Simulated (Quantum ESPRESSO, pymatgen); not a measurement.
# Lattice constants of WSi₂: measured and computed

WSi₂ (space group I4/mmm, No. 139), a = 3.214 Å and c = 7.830 Å, as measured (the cell is taken from the Crystallography Open Database). The cell and the atoms were relaxed at zero pressure with four functionals in Quantum ESPRESSO.

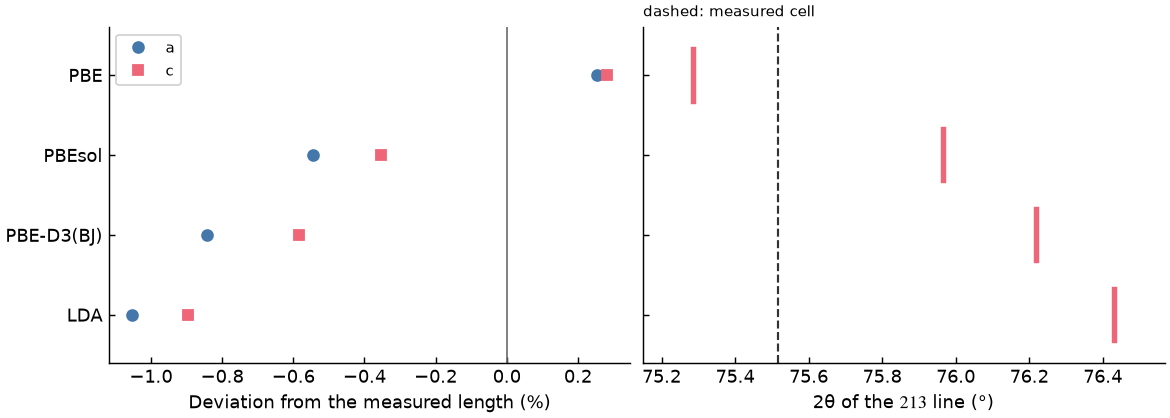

The volume deviates by −3.0 % with LDA, the smallest cell, to +0.8 % with PBE, the largest. LDA, PBEsol and PBE follow in their usual order: LDA binds most strongly, PBE least. The dispersion correction in PBE-D3(BJ) makes the cell's volume 3.0 % smaller than with PBE alone. In a powder pattern that matters: with Cu Kα radiation (1.5418 Å) the (213) line stands at 75.52° for the measured cell and between 75.29° and 76.43° for the computed ones. The computed cells leave out thermal expansion and zero-point motion, which usually make a real cell slightly larger; the temperature of the measurement isn't recorded.

| functional | a (Å) | c (Å) | volume (%) |
| --- | --- | --- | --- |
| measured | 3.214 | 7.830 |  |
| LDA | 3.180 | 7.760 | −3.0 |
| PBE-D3(BJ) | 3.187 | 7.784 | −2.3 |
| PBEsol | 3.196 | 7.802 | −1.4 |
| PBE | 3.222 | 7.852 | +0.8 |

Run times and hardware (Si2W), on shared hosts:

| program | run | level | atoms | k-mesh | cutoff | hardware | wall time |
| --- | --- | --- | --- | --- | --- | --- | --- |
| pymatgen | X-ray powder pattern | – | – | – | – | 4 threads of Arm Neoverse V2 | 1.2 s |
| Quantum ESPRESSO's pw.x | cell relaxation | PBE | 3 | 14×14×14 | 544.2 eV | 4 MPI ranks of Arm Neoverse V2 | 1.7 min |
| Quantum ESPRESSO's pw.x | cell relaxation | PBE-D3(BJ) | 3 | 14×14×14 | 544.2 eV | 4 MPI ranks of Arm Neoverse V2 | 2.2 min |
| Quantum ESPRESSO's pw.x | cell relaxation | PBEsol | 3 | 14×14×14 | 544.2 eV | 4 MPI ranks of Arm Neoverse V2 | 2.1 min |
| Quantum ESPRESSO's pw.x | cell relaxation | LDA | 3 | 14×14×14 | 544.2 eV | 4 MPI ranks of Arm Neoverse V2 | 2.1 min |

[This study's Quantum ESPRESSO runs used version 7.5.]
